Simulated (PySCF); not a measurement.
**CH4O (methanol): CAM-B3LYP/def2-TZVP**

Aim: the energy change on altering one bond length of CH4O (methanol) at CAM-B3LYP/def2-TZVP, from 2 runs. 

Program for the calculation: PySCF 2.14.0.

1 further run of the same task is left out (set aside as unsound or not needed).

**What was measured.**

From NIST CCCBDB, for the gas: dipole moment 1.7 D.

The runs below are set against these values where they give the same quantity.

### Step 1. The structure to begin with

CH4O has 6 atoms, charge 0, and is taken as a singlet. As SMILES, `CO`. Geometry: relaxed at PBE0-D4/def2-TZVP.

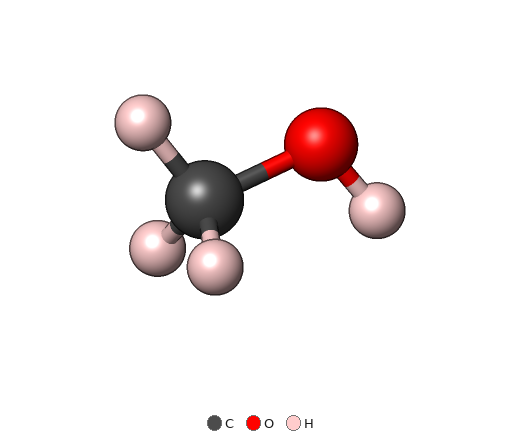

The structure, seen from a chosen angle (carbon dark grey, oxygen red, hydrogen pink).

### Step 2. A single-point energy at CAM-B3LYP/def2-TZVP

File input.xyz:

```xyz
6

C     -0.088400    -0.207400    -0.275700
O     -0.165000     0.316500     1.030100
H     -0.864700    -0.968400    -0.360900
H      0.878800    -0.683600    -0.479200
H     -0.272700     0.554400    -1.043400
H      0.512100     0.988500     1.129100
```

File job.py:

```python
from pyscf import gto, dft

mol = gto.M(
    atom='input.xyz',
    charge=0,
    max_memory=1860,
    basis='def2-tzvp',
    verbose=3,
)

ks = dft.RKS(mol)
ks.xc = 'cam-b3lyp'
ks.conv_tol = 1e-10
ks.grids.level = 5
ks.kernel()
if not ks.converged:
    ks = ks.newton().run(ks.mo_coeff, ks.mo_occ)

etot = ks.e_tot
print(f'total energy: {etot:.8f} hartree')
```

The run is started by

```bash
$ OMP_NUM_THREADS=1 python job.py
```

Log:

```text
converged SCF energy = -115.721711390696
total energy: -115.72171139 hartree
```

Run time: 20 s. Hardware: 1 thread of Intel Xeon at 2.70GHz, shared host; peak memory 0.41 GiB.

### Step 3. The distorted shape, same level

File input.py:

```python
from pyscf import gto, dft

system = gto.M(
    atom='''
C     -0.550893    -0.772879    -0.577120
O     -0.695646     0.217148     1.890484
H     -2.017887    -2.210961    -0.738125
H      1.276850    -1.672767    -0.961680
H     -0.899169     0.666714    -2.027863
H      0.967729     1.867994     2.133690
''',
    max_memory=1860,
    basis='def2-tzvp',
    unit='bohr',
    verbose=4,
)

calc0 = dft.RKS(system, xc='cam-b3lyp')
calc0.conv_tol = 1e-10
calc0.grids.level = 5
calc0.kernel()
if not calc0.converged:
    calc0 = calc0.newton().run(calc0.mo_coeff, calc0.mo_occ)

e_tot = calc0.e_tot
print('Final energy', e_tot)
```

The run is started by

```bash
$ OMP_NUM_THREADS=1 python input.py
```

Log:

```text
PySCF version 2.14.0

[INPUT] num. atoms = 6
[INPUT] num. electrons = 18
[INPUT] charge = 0
[INPUT] spin (= nelec alpha-beta = 2S) = 0
[INPUT] symmetry False subgroup None
[INPUT] Mole.unit = bohr
[INPUT] Symbol           X                Y                Z      unit          X                Y                Z       unit  Magmom
[INPUT]  1 C     -0.291520021255  -0.408989953599  -0.305398751966 AA   -0.550893000000  -0.772879000000  -0.577120000000 Bohr   0.0
[INPUT]  2 O     -0.368120010068   0.114909772997   1.000401050409 AA   -0.695646000000   0.217148000000   1.890484000000 Bohr   0.0
[INPUT]  3 H     -1.067819814612  -1.169990175433  -0.390598928810 AA   -2.017887000000  -2.210961000000  -0.738125000000 Bohr   0.0
[INPUT]  4 H      0.675679921763  -0.885190175579  -0.508899140198 AA    1.276850000000  -1.672767000000  -0.961680000000 Bohr   0.0
[INPUT]  5 H     -0.475819743566   0.352809855001  -1.073098886468 AA   -0.899169000000   0.666714000000  -2.027863000000 Bohr   0.0
[INPUT]  6 H      0.512100133146   0.988499854935   1.129100123168 AA    0.967729000000   1.867994000000   2.133690000000 Bohr   0.0

nuclear repulsion = 39.2323118177575
number of shells = 38
number of NR pGTOs = 124
number of NR cGTOs = 86
basis = def2-tzvp
ecp = {}

******** <class 'pyscf.dft.rks.RKS'> ********
method = RKS
initial guess = minao
damping factor = 0
level_shift factor = 0
DIIS = <class 'pyscf.scf.diis.CDIIS'>
diis_start_cycle = 1
diis_space = 8
diis_damp = 0
SCF conv_tol = 1e-10
SCF conv_tol_grad = None
SCF max_cycles = 50
direct_scf = True
direct_scf_tol = 1e-13
XC library pyscf.dft.libxc version 7.0.0
    S. Lehtola, C. Steigemann, M. J.T. Oliveira, and M. A.L. Marques.,  SoftwareX 7, 1–5 (2018)
XC functionals = cam-b3lyp
    T. Yanai, D. P. Tew, and N. C. Handy.,  Chem. Phys. Lett. 393, 51 (2004)
radial grids:
    Treutler-Ahlrichs [JCP 102, 346 (1995); DOI:10.1063/1.469408] (M4) radial grids

becke partition: Becke, JCP 88, 2547 (1988); DOI:10.1063/1.454033
pruning grids: <function nwchem_prune>
grids dens level: 5
symmetrized grids: False
atomic radii adjust function: <function treutler_atomic_radii_adjust>
small_rho_cutoff = 0
Set gradient conv threshold to 1e-05
Initial guess from minao.
tot grids = 180120
init E= -115.549436741636
  HOMO = -0.353636007285591  LUMO = -0.0429234870067994  gap/eV = 8.45492
cycle= 1 E= -115.598048796688  delta_E= -0.0486  |g|= 0.63  |ddm|= 1.49
  HOMO = -0.189064496223228  LUMO = 0.0444448916693538  gap/eV = 6.35411
cycle= 2 E= -115.514461344656  delta_E= 0.0836  |g|= 0.953  |ddm|= 0.86
  HOMO = -0.338012127266293  LUMO = 0.00939063654757533  gap/eV = 9.45331
cycle= 3 E= -115.678128551712  delta_E= -0.164  |g|= 0.0315  |ddm|= 0.513
  HOMO = -0.337268502539981  LUMO = 0.0179856362426634  gap/eV = 9.66696
cycle= 4 E= -115.678313929731  delta_E= -0.000185  |g|= 0.0102  |ddm|= 0.0214
  HOMO = -0.338146529111238  LUMO = 0.0179620905396369  gap/eV = 9.69021
cycle= 5 E= -115.678333467114  delta_E= -1.95e-05  |g|= 0.00326  |ddm|= 0.00714
  HOMO = -0.338641619296482  LUMO = 0.0180045116944889  gap/eV = 9.70484
cycle= 6 E= -115.678335926741  delta_E= -2.46e-06  |g|= 0.000849  |ddm|= 0.00257
  HOMO = -0.33859333120656  LUMO = 0.0180515606696936  gap/eV = 9.70480
cycle= 7 E= -115.678336123882  delta_E= -1.97e-07  |g|= 0.000123  |ddm|= 0.000808
  HOMO = -0.338616347997117  LUMO = 0.0180330538799822  gap/eV = 9.70492
cycle= 8 E= -115.678336131718  delta_E= -7.84e-09  |g|= 3.4e-05  |ddm|= 0.000221
  HOMO = -0.338617574019192  LUMO = 0.0180363866098894  gap/eV = 9.70505
cycle= 9 E= -115.678336132292  delta_E= -5.74e-10  |g|= 6.7e-06  |ddm|= 6.55e-05
  HOMO = -0.338618774927721  LUMO = 0.0180366450450471  gap/eV = 9.70509
cycle= 10 E= -115.67833613232  delta_E= -2.78e-11  |g|= 1.34e-06  |ddm|= 1.32e-05
  HOMO = -0.338618862346934  LUMO = 0.0180365884879095  gap/eV = 9.70509
Extra cycle  E= -115.67833613232  delta_E= -4.83e-13  |g|= 4.79e-07  |ddm|= 2.14e-06
converged SCF energy = -115.67833613232
Final energy -115.67833613231998
```

Run time: 26 s. Hardware: 1 thread of Intel Xeon at 2.70GHz, shared host; peak memory 0.41 GiB.

### Step 4. What came out

Level: CAM-B3LYP/def2-TZVP.

```
                                                         quantity          value
                                        first shape: total energy  -115.72171 Eh
                                       first shape: dipole moment         1.73 D
                                         first shape: HOMO energy       -9.41 eV
                                         first shape: LUMO energy        1.84 eV
                                       first shape: HOMO–LUMO gap       11.25 eV
                                    distorted shape: total energy  -115.67834 Eh
                                   distorted shape: dipole moment         1.81 D
                                     distorted shape: HOMO energy       -9.21 eV
                                     distorted shape: LUMO energy        0.49 eV
                                   distorted shape: HOMO–LUMO gap        9.71 eV
energy change with the O2–H6 bond stretched from 0.959 to 1.247 Å       1.180 eV
```

**Reading.** With the O2–H6 bond stretched from 0.959 to 1.247 Å the energy rises by 1.18 eV (114 kJ/mol). The first shape isn't relaxed at this level, so the change isn't measured from a minimum. Experiment gives 1.70 D for the dipole moment (NIST CCCBDB), so the computed value is 0.03 D (1.7 %) too high.
